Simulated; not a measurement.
# La2NiO4: the g tensor from first principles

Wanted: g, the zero-field splitting and the hyperfine couplings of La2NiO4.

Main program and level: unnamed code; DFT, PBE+U, plane-wave PAW, PAW set soft_2, collinear spin, scalar-relativistic.

### Step 1. Starting point

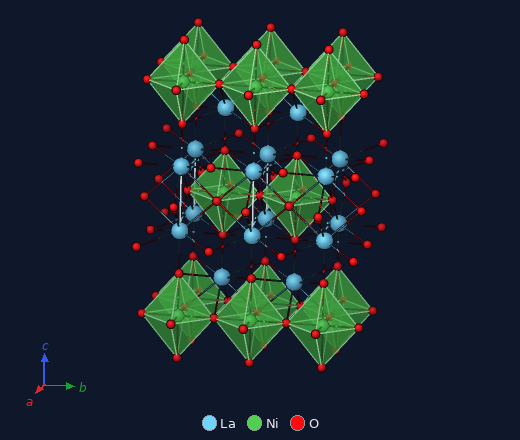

Start, viewed slightly off an axis; lanthanum blue, nickel green, oxygen red. 1×2×1 cells are drawn. This picture shows the conventional cell, with its axes. Some periodic images of atoms are drawn too.

As a file:

```cif
data_structure
_symmetry_space_group_name_H-M 'I4/mmm'
_symmetry_Int_Tables_number 139
_cell_length_a 3.8760
_cell_length_b 3.8760
_cell_length_c 12.6830
_cell_angle_alpha 90.000
_cell_angle_beta 90.000
_cell_angle_gamma 90.000
_cell_volume 190.54
loop_
_atom_site_label
_atom_site_type_symbol
_atom_site_symmetry_multiplicity
_atom_site_Wyckoff_symbol
_atom_site_fract_x
_atom_site_fract_y
_atom_site_fract_z
_atom_site_occupancy
La1 La 4 e 0.50000 0.50000 0.13750 1
Ni1 Ni 2 a 0.00000 0.00000 0.00000 1
O1 O 4 e 0.50000 0.50000 0.32030 1
O2 O 4 c 0.50000 0.00000 0.00000 1
```

The structure is an entry of the Crystallography Open Database.

The primitive cell that is run holds one Ni ion, whose images are parallel to it.

### Step 2. Spin density and spin-orbit coupling

One collinear run gives the spin density, also at the nuclei; a second pass then couples the two spin channels by spin-orbit coupling for several directions of the moment, which gives orbital moments and direction energies. U = 5 eV on Ni is meant to offset the tendency of semilocal functionals to spread the spin.

input.yaml reads:

```yaml
crystal:
  lattice:
    - [-1.938, 1.938, 6.3415]
    - [1.938, -1.938, 6.3415]
    - [1.938, 1.938, -6.3415]
  atoms:
    - { symbol: La, position: [0.6375, 0.6375, 0.0] }
    - { symbol: La, position: [0.3625, 0.3625, 0.0] }
    - { symbol: Ni, position: [0.0, 0.0, 0.0], spin: 2.0 }
    - { symbol: O, position: [0.8203, 0.8203, 0.0] }
    - { symbol: O, position: [0.1797, 0.1797, 0.0] }
    - { symbol: O, position: [0.0, 0.5, 0.5] }
    - { symbol: O, position: [0.5, 0.0, 0.5] }
magnetization:
  spin_polarized: true
kpoints:
  mp_grid: { grid: [7, 7, 7] }
scf:
  lower_state_search: "off"
  occupations: { method: fermi_dirac, width: 0.01 }
hamiltonian:
  xc: pbe
  hubbard: [{ species: Ni, l: d, u_eff: 5 }]
output:
  efg:
    contact_densities: true
    quadrupole_moments_barn: { La: 0.206, Ni: 0.162, O: -0.02558 }
  forces: true
  eigenstates:
    nscf_kmesh: { grid: [7, 7, 7] }
    top_band: c52
    magnetocrystalline_anisotropy:
      directions:
# [... lines on directions and stored grids left out ...]
```

On the command line:

```console
$ dft run input.yaml --threads 2 --pin off --max-ram 5120MiB --backend cpu --events-out ev --progress --plain --runs-dir out
```

Numbers of over 12 decimals in the logs are rounded to 6 here.

The program printed:

```text
basis.fft_grid_basis auto: the FFT boxes are laid along the combinations [[1, -1, 0], [0, 1, 0], [1, 0, 1]] of the cell's own vectors, 5.481, 6.908 and 3.876 Å long. The dense box has 40×48×27 points. Along the cell's own vectors, as sized, it would have 48×48×48, 2.13 times as many. Of the 16 symmetry operations that the crystal satisfies within crystal.symmetry.tolerance (time reversal apart; of a slab, those that  [...]
[...]
La: output.efg is read without spin–orbit coupling, which moves field gradients at and beside such atoms by some per cent and up to a factor of two; PAW files take it under magnetization.noncollinear and magnetization.spin_orbit
Engine: dft, aarch64-unknown-linux-gnu
Pseudopotentials: kind: paw
Pseudopotential: La, paw, valence charge 11, recommended cutoff 420 eV (normal), La.paw
Pseudopotential: Ni, paw, valence charge 18, recommended cutoff 420 eV (normal), Ni.paw
Pseudopotential: O, paw, valence charge 6, recommended cutoff 420 eV (normal), O.paw
Functional definition: PBE
  parameter kappa = 0.804
  parameter beta = 0.066725
  exchange = pbe_x(kappa = kappa, mu = beta*pi^2/3)
  correlation = pbe_c(beta = beta)
Crystal: 7 atoms, lattice volume = 95.271 Å³
Basis set: ecut = 420 eV, 1905 PW (Γ), FFT grids on a1−a2, a2, a1+a3, exchange–correlation on 80×96×54 points (8 copies of the dense FFT grid, shifted against one another)
Bands: 40, of which v1, the nominal top of the filled ones, is band 32 counted from 1 (31 counted from 0)
Symmetry: 16 space group operations
Space group: I4/mmm (ITA 139), of the structure as read, at distance tolerance 4.6e-5 Å
Magnetic group: BNS 139.531 (UNI 1191), of the structure as read, at distance tolerance 4.6e-5 Å
k-points: 40 of 343
Non-local potential: La, projectors of the file, l = 0: 3, l = 1: 2, l = 2: 2, l = 3: 3
Non-local potential: Ni, projectors of the file, l = 0: 3, l = 1: 2, l = 2: 3, l = 3: 1
Non-local potential: O, projectors of the file, l = 0: 2, l = 1: 2, l = 2: 1
PAW form: soft (Blöchl's): semilocal exchange-correlation on the pseudo side does not see the compensation charge
PAW one-centre angular grid: La, 590 points (default); XC on 64 Gauss nodes
PAW one-centre angular grid: Ni, 590 points (default); XC on 64 Gauss nodes
PAW one-centre angular grid: O, 110 points (default); XC on 64 Gauss nodes
Initial density: superposition of atomic densities (chi_scale 0.1, normalization cell, long waves kept (reshape's long-wave potential 0.05 eV rms))
Starting moments: Σ|m| = 2 μB on 1 of 7 sites
Initial wavefunctions: pseudopotential atomic-orbital guess
Functional: x = pbe(κ = 0.804, μ = 0.219515), c = pbe(β = 0.066725)
SCF iter   1: F=—  HF=-20616.587957 eV  |F-HF|=—  |Δ(HF+E_count)|=         —  Δρ=1.38e-1 (↑4.18e-2 ↓1.38e-1)  dr2=1.84e1  dr2_m=3.39e0  M=0.908 μB ∫|m|=0.926 μB  β_m=0.30  ethr=3.10e-3  ⟨swp⟩=4.3  Hψ=10953  notcnv=0
preconditioner: auto → Kerker (q_TF=auto, 2.553 Å⁻¹)  [metal: Δε(μ)=0.012 eV  Ē_g=10.289 eV  σ=0.010 eV  W_gap=0.27  n_scr=32 (ndim 8)  ℏωp=27.4 eV  f_vac=0.000  D(μ)=3.90/eV (n_scr^D=32)]
spin=Collinear: Kerker preconditioning applied to the charge; magnetization (m = ρ↑ − ρ↓) channel mixes plain (no charge-response kernel on spin).
SCF iter   2: F=—  HF=-20615.003964 eV  |F-HF|=—  |Δ(HF+E_count)|=    1.58e0  Δρ=3.85e-2 (↑3.85e-2 ↓3.31e-2)  dr2=1.14e0  dr2_m=6.05e-1  M=1.528 μB ∫|m|=1.632 μB  β_m=0.30  ethr=3.10e-3  ⟨swp⟩=3.8  Hψ=7555  notcnv=0  defer=179
Mixer restart at iter 2: flushing history
spin-set hold released at iteration 2 (the charge has settled, or the pull on large starting moments outlasts its swing): the magnetisation degrees of freedom join the quasi-Newton model from the next iteration; the mixer history was flushed
SCF iter   3: F=—  HF=-20615.443766 eV  |F-HF|=—  |Δ(HF+E_count)|=   4.40e-1  Δρ=2.66e-2 (↑1.58e-2 ↓2.66e-2)  dr2=5.42e-1  dr2_m=1.97e-1  M=1.836 μB ∫|m|=1.874 μB  β_m=0.52  ethr=1.77e-3  ⟨swp⟩=3.1  Hψ=6882  notcnv=0  defer=178
SCF iter   4: F=—  HF=-20616.409701 eV  |F-HF|=—  |Δ(HF+E_count)|=   9.66e-1  Δρ=1.97e-2 (↑9.31e-3 ↓1.97e-2)  dr2=5.53e-1  dr2_m=3.92e-2  M=1.932 μB ∫|m|=1.985 μB  β_m=0.59  ethr=8.48e-4  ⟨swp⟩=3.9  Hψ=5811  notcnv=0  defer=162
SCF iter   5: F=—  HF=-20616.544412 eV  |F-HF|=—  |Δ(HF+E_count)|=   1.35e-1  Δρ=5.99e-3 (↑5.99e-3 ↓3.98e-3)  dr2=5.22e-2  dr2_m=6.68e-3  M=1.999 μB ∫|m|=2.047 μB  β_m=0.65  ethr=8.48e-4  ⟨swp⟩=3.5  Hψ=6760  notcnv=0  defer=177
SCF iter   6: F=—  HF=-20616.534454 eV  |F-HF|=—  |Δ(HF+E_count)|=   9.96e-3  Δρ=3.51e-3 (↑1.87e-3 ↓3.51e-3)  dr2=2.90e-2  dr2_m=2.27e-3  M=1.998 μB ∫|m|=2.044 μB  β_m=0.70  ethr=8.15e-5  ⟨swp⟩=4.0  Hψ=6979  notcnv=0  defer=234
SCF iter   7: F=—  HF=-20616.533712 eV  |F-HF|=—  |Δ(HF+E_count)|=   7.42e-4  Δρ=1.32e-3 (↑1.18e-3 ↓1.32e-3)  dr2=5.01e-3  dr2_m=2.34e-5  M=2.000 μB ∫|m|=2.043 μB  β_m=0.78  ethr=4.53e-5  ⟨swp⟩=3.7  Hψ=5236  notcnv=0  defer=234
SCF iter   8: F=—  HF=-20616.534629 eV  |F-HF|=—  |Δ(HF+E_count)|=   9.17e-4  Δρ=9.71e-4 (↑5.05e-4 ↓9.71e-4)  dr2=1.52e-3  dr2_m=1.09e-4  M=2.000 μB ∫|m|=2.043 μB  β_m=0.82  ethr=7.82e-6  ⟨swp⟩=3.5  Hψ=5581  notcnv=0  defer=232
SCF iter   9: F=—  HF=-20616.534864 eV  |F-HF|=—  |Δ(HF+E_count)|=   2.34e-4  Δρ=4.03e-4 (↑1.40e-4 ↓4.03e-4)  dr2=4.07e-4  dr2_m=3.43e-5  M=2.000 μB ∫|m|=2.043 μB  β_m=0.90  ethr=2.38e-6  ⟨swp⟩=2.1  Hψ=4856  notcnv=0  defer=232
[...]
SCF iter  11: F=—  HF=-20616.534883 eV  |F-HF|=—  |Δ(HF+E_count)|=   4.59e-6  Δρ=1.27e-4 (↑1.27e-4 ↓1.25e-4)  dr2=9.80e-5  dr2_m=1.03e-7  M=2.000 μB ∫|m|=2.043 μB  β_m=0.79  ethr=2.53e-7  ⟨swp⟩=2.0  Hψ=5064  notcnv=0  defer=232
SCF iter  12: F=—  HF=-20616.534864 eV  |F-HF|=—  |Δ(HF+E_count)|=   1.87e-5  Δρ=3.04e-5 (↑2.84e-5 ↓3.04e-5)  dr2=7.86e-6  dr2_m=1.48e-7  M=2.000 μB ∫|m|=2.043 μB  β_m=0.89  ethr=1.53e-7  ⟨swp⟩=2.0  Hψ=4137  notcnv=0  defer=232
SCF iter  13: F=—  HF=-20616.534862 eV  |F-HF|=—  |Δ(HF+E_count)|=   1.74e-6  Δρ=8.71e-6 (↑8.71e-6 ↓7.62e-6)  dr2=3.15e-7  dr2_m=1.63e-8  M=2.000 μB ∫|m|=2.043 μB  β_m=0.95  ethr=1.23e-8  ⟨swp⟩=2.0  Hψ=4793  notcnv=0  defer=232
iter 14 met the thresholds in force, and the SCF goes on: an eigenvalue changes by 1.24 meV, over its tolerance of 0.50 meV (output.eigenvalues, Limitations)
SCF iter  14: F=-20616.534863 eV  HF=-20616.534863 eV  |F-HF|=2.30e-8  |Δ(HF+E_count)|=   8.60e-8  Δρ=4.64e-6 (↑3.48e-6 ↓4.64e-6)  dr2=5.56e-8  dr2_m=1.39e-9  M=2.000 μB ∫|m|=2.043 μB  β_m=0.97  ethr=1.56e-10  ⟨swp⟩=20.2  Hψ=27963  notcnv=0
iter 15 met the thresholds in force, and the SCF goes on: an eigenvalue changes by 1.36 meV, over its tolerance of 0.50 meV (output.eigenvalues, Limitations)
SCF iter  15: F=-20616.534863 eV  HF=-20616.534863 eV  |F-HF|=4.96e-8  |Δ(HF+E_count)|=   1.67e-8  Δρ=5.60e-6 (↑3.50e-6 ↓5.60e-6)  dr2=4.29e-8  dr2_m=1.43e-9  M=2.000 μB ∫|m|=2.043 μB  β_m=1.00  ethr=8.68e-11  ⟨swp⟩=6.8  Hψ=20822  notcnv=0
Mixer restart at iter 15: flushing history
SCF iter  16: F=-20616.534862 eV  HF=-20616.534863 eV  |F-HF|=4.92e-7  |Δ(HF+E_count)|=   1.04e-7  Δρ=1.48e-5 (↑1.10e-5 ↓1.48e-5)  dr2=4.40e-7  dr2_m=4.59e-9  M=2.000 μB ∫|m|=2.043 μB  β_m=1.00  ethr=6.71e-11  ⟨swp⟩=2.8  Hψ=5698  notcnv=0  κ⁻¹=1.0e0(r=1)
SCF iter  17: F=-20616.534863 eV  HF=-20616.534863 eV  |F-HF|=1.73e-9  |Δ(HF+E_count)|=   1.16e-7  Δρ=8.65e-7 (↑7.99e-7 ↓8.65e-7)  dr2=2.33e-9  dr2_m=5.25e-11  M=2.000 μB ∫|m|=2.043 μB  ethr=6.71e-11  ⟨swp⟩=6.7  Hψ=21633  notcnv=0
SCF 1 converged in 17 iterations: F = -20616.534863 eV  dr2 = 2.33e-9
  greatest PAW one-centre occupation: 1.002 electrons in one spin orbital (limit 2), on the Ni atom at site 2 (counted from 0), in its partial waves of l = 1
NSCF: frozen V_eff on 40 k-points
Magnetocrystalline anisotropy: 0 of 40 k-points coupled
Magnetocrystalline anisotropy: 40 of 40 k-points coupled
WARN: output.eigenstates.magnetocrystalline_anisotropy: its error can be most of it. The directions' energies differ by 1.86e-6 eV, and taking the induced magnetisation to first order in the spin–orbit coupling leaves an estimated error of 3.43e-5 eV. Compare self-consistent runs with magnetization.spin_orbit
SCF converged after 17 iterations
an eigenvalue changed by more than its tolerance at an iteration that met the thresholds in force, so the SCF went on 2 times, its first undamped step at iteration 15: the last check found none over its tolerance
Magnetization: 2.0000 μB (33.0000 up, 31.0000 down)
Absolute magnetization: 2.0428 μB (∫|ρ↑−ρ↓|, with the PAW one-centre terms)
Spin contamination: 0.0031 ħ² per cell (⟨S²⟩ above its minimum at these occupations)
Per-site moments (μB) at R_I (Å): [(0.00278709, 0.956362), (0.00278709, 0.956362), (1.638611, 0.799425), (0.049106, 0.940143), (0.049106, 0.94014322875), (0.080253, 0.799425), (0.080253, 0.799425)]
Free energy (F): -20616.534863 eV
Harris-Foulkes:  -20616.534863 eV  (|F-HF|=1.73e-9)
Internal energy: -20616.534860 eV  (E = F + TS)
E sigma→0 (E₀):  -20616.534861 eV
Entropy (-TS):   -0.000002 eV (-0.000 meV/atom)
Fermi energy:    13.705249 eV
[...]
--- Forces (eV/Å), atoms counted from 1 ---
  atom   1  La    -0.00000000    -0.00000000    -0.28469039
  atom   2  La     0.00000000    -0.00000000     0.28469039
  atom   3  Ni     0.00000000     0.00000000     0.00000000
  atom   4  O      0.00000000     0.00000000     0.06987752
  atom   5  O      0.00000000    -0.00000000    -0.06987752
  atom   6  O      0.00000000    -0.00000000    -0.00000000
  atom   7  O      0.00000000     0.00000000     0.00000000
  max |Σ_I F_I| component: 5.55e-17 eV/Å
--- PAW observables at the nuclei: V_zz in 10²¹ V/m², potentials from the cell's mean, atoms counted from 1 ---
[...]
atom   2  La V_zz =   -17.036557   η = 0.0000   by run symmetry: allowed   C_q = -84.8601 MHz
            electrostatic potential = -9878.429234 V   contact ρ = 2247067.132878 e/Å³   contact ρ_s (e/Å³): all electrons +0.078548, valence +0.088546
  atom   3  Ni V_zz =   +11.919910   η = 0.0000   by run symmetry: allowed   C_q = +46.6920 MHz
            electrostatic potential = -3572.863926 V   contact ρ = 130392.486632 e/Å³   contact ρ_s (e/Å³): all electrons -0.178386, valence +4.781935
  atom   4  O  V_zz =    -1.151817   η = 0.0000   by run symmetry: allowed   C_q = +0.7124 MHz
            electrostatic potential = -629.532323 V   contact ρ = 2158.204788 e/Å³   contact ρ_s (e/Å³): all electrons +0.331448, valence +0.399165
  atom   5  O  V_zz =    -1.151817   η = 0.0000   by run symmetry: allowed   C_q = +0.7124 MHz
            electrostatic potential = -629.532323 V   contact ρ = 2158.204788 e/Å³   contact ρ_s (e/Å³): all electrons +0.331448, valence +0.399165
  atom   6  O  V_zz =    +2.871660   η = 0.4546   by run symmetry: allowed   C_q = -1.7762 MHz
            electrostatic potential = -629.698437 V   contact ρ = 2156.571186 e/Å³   contact ρ_s (e/Å³): all electrons +1.052378, valence +1.156405
  atom   7  O  V_zz =    +2.871660   η = 0.4546   by run symmetry: allowed   C_q = -1.7762 MHz
            electrostatic potential = -629.698437 V   contact ρ = 2156.571186 e/Å³   contact ρ_s (e/Å³): all electrons +1.052378, valence +1.156405
--- Band table (eV; the first three rows and the last of 80) ---
[...]
Occupation matrices written to <dir>
```

Run time: 1.9 min. Hardware: 2 threads of Arm Neoverse V2, shared host; peak memory 0.88 GiB; 3.7 min of CPU time.

The cell carries 2.00 μB, S = 1 on each ion. Ni (atom 3) has 6 O at 1.94 to 2.28 Å round it and 1.64 μB in its sphere.

Energies and orbital moments by direction:

```
direction  energy (meV)  orbital moment (μB)  on atom 3 (μB)
  [1 0 0]        0.0000               0.1527          0.1570
  [0 1 0]        0.0000               0.1527          0.1570
  [0 0 1]        0.0017               0.1145          0.1192
  [1 1 0]       -0.0001               0.1527          0.1570
  [1 0 1]        0.0007               0.1336          0.1381
  [0 1 1]        0.0007               0.1336          0.1381
  [1 1 1]        0.0004               0.1400          0.1444
```

With g(n) = 2.0023 + L(n)/S, L and S summed over the cell's ions (S = 1), fitted to a symmetric tensor and averaged over the point group, the principal values are:

```
     g  axis x  axis y  axis z
2.1168    0.00    0.00    1.00
2.1551    0.00    1.00    0.00
2.1551    1.00    0.00    0.00
```

The direction energies differ by no more than the pass's own estimate of its error, or it warns of them, so no D is read from them.

Isotropic hyperfine couplings from the spin density at the nuclei:

```
atom  nucleus  atoms with this value  A_iso (MHz)
   6      ¹⁷O                      2        -47.2
   4      ¹⁷O                      2        -14.9
   3     ⁶¹Ni                      1          5.3
   1    ¹³⁹La                      2          3.7
```

The ion's own value rests on core polarisation and comes out too small in this program at this level.

### Step 3. The ladder

No level is known beforehand to be right for these quantities, so the functional, U, numerical settings and the positions are varied. All functionals run on PAW datasets made for PBE. Left out: PBE, where the moment isn't a whole number. Also left out: r2SCAN, where the gap closes (under 0.06 eV), so that a single-ion reading fails.

Times are on 2 threads of Arm Neoverse V2, shared host.

```
                             run   mesh     time  moment (μB)      g₁      g₂      g₃  A_iso ⁶¹Ni (MHz)  A_iso ¹⁷O (MHz)
                   PBE+U Ni 5 eV  7×7×7  1.9 min         2.00  2.1168  2.1551  2.1551               5.3            -47.2
PBE+U Ni 5 eV, relaxed positions  7×7×7  1.7 min         2.00  2.1168  2.1533  2.1533               6.9            -47.2
 PBE+U Ni 5 eV, smearing 0.05 eV  7×7×7     99 s         2.00  2.1171  2.1553  2.1553               5.2            -47.3
                           HSE06  4×4×4  2.3 min         2.00       -       -       -              32.9            -51.8
```

### Step 4. Summary of results

- spin: S = 1 on Ni (as for Ni²⁺ d⁸), 6 O at 1.94 to 2.28 Å
- g: ⊥ 2.1551, ∥ 2.1168
- A_iso on O, atom 6: -47.2 MHz (¹⁷O)
- A_iso on O, atom 4: -14.9 MHz (¹⁷O)
- A_iso on Ni, atom 3: 5.3 MHz (⁶¹Ni), unsettled: 5.2 to 32.9 over the runs
- A_iso on La, atom 1: 3.7 MHz (¹³⁹La)

**Reading.** As a paramagnet of local spins, La2NiO4 has S = 1 on each ion and g = ⊥ 2.1551, ∥ 2.1168 (PBE+U Ni 5 eV); the run puts the contact coupling on Ni at 5 MHz. The shift is positive: in a shell more than half full the orbital moment adds to the spin. The run with smearing 0.05 eV moves g by 0.0003. The hybrid run has a coarser mesh, so its couplings may mix the effects of exchange and sampling. Relaxing the positions moves the mean g by -0.0012. Orbital moments are counted in the atomic spheres alone, and such calculations usually give late ions like this one too small a g shift. The contact coupling of a d ion comes from core polarisation, which the runs underestimate, at times by more than half, by the functional and perhaps by the program's treatment of the core; the orbital part of the hyperfine coupling isn't included. Contact couplings are scalar-relativistic, without spin-orbit terms, which matters on the heavy nuclei. The parallel pattern is a device, not a claim about the crystal's order. In it the couplings also hold the fields sent by neighbouring ions, which cancel in part in other patterns, so they aren't those of a dilute ion.

[Logs are printed without paths, hosts, clocks, repeated set-up lines and the standing remarks that a program may print on its own settings, such as how far it seeks lower states.]

[Hosts, paths, dates, database ids (printed as entryN), source tags and the programs' standing remarks are cut or masked in the printed files.]

[A later check with an all-electron program, on Mn²⁺ in one crystal, gave about the same coupling, so for Mn the shortfall against experiment is probably not the program's treatment of the core; other ions were not checked so.]
